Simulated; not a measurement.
# Neighbours in GdRh₂Si₂, shell by shell

GdRh₂Si₂, tetragonal, space group I4/mmm (No. 139); a = 3.992 Å and c = 9.893 Å. The picture shows the structure after relaxing cell and atoms with LDA.

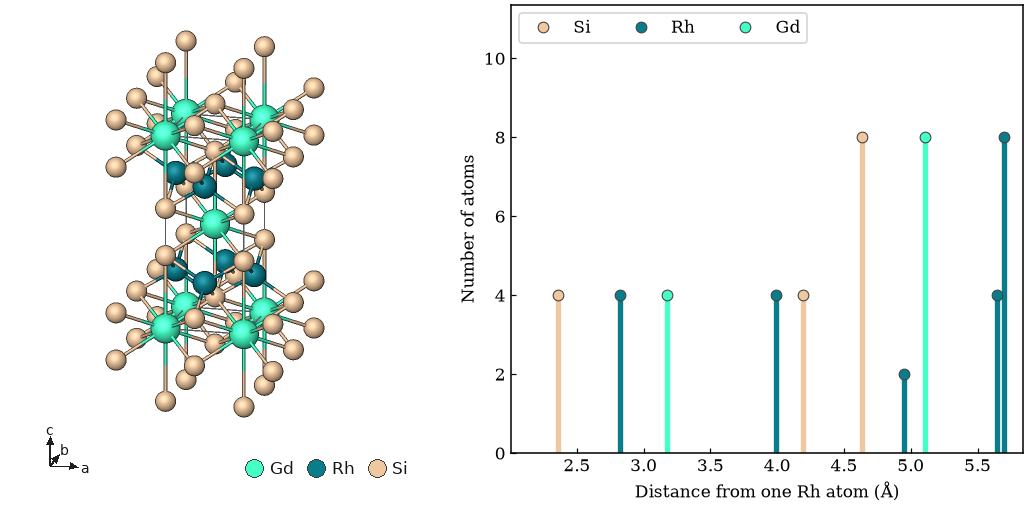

Counting outward from one Rh, the atoms come in shells: 4 Si at 2.36 Å, 4 Rh at 2.82 Å, 4 Gd at 3.18 Å and 4 Rh at 3.99 Å. These are the distances at which a pair distribution function of the crystal peaks. The nearest other Rh atoms lie 2.82 Å away, 1.20 times as far as the first shell.

| distance (Å) | element | atoms |
| --- | --- | --- |
| 2.362 | Si | 4 |
| 2.823 | Rh | 4 |
| 3.178 | Gd | 4 |
| 3.992 | Rh | 4 |
| 4.191 | Si | 4 |
| 4.639 | Si | 8 |
| 4.947 | Rh | 2 |
| 5.103 | Gd | 8 |
| 5.646 | Rh | 4 |
| 5.696 | Rh | 8 |

Run time: 81 s on 8 threads of Arm Neoverse V2, shared host (cell relaxation, LDA, spin-polarised, GdSi2Rh2, 10 atoms, k-mesh 8×8×8, cutoff 420 eV).
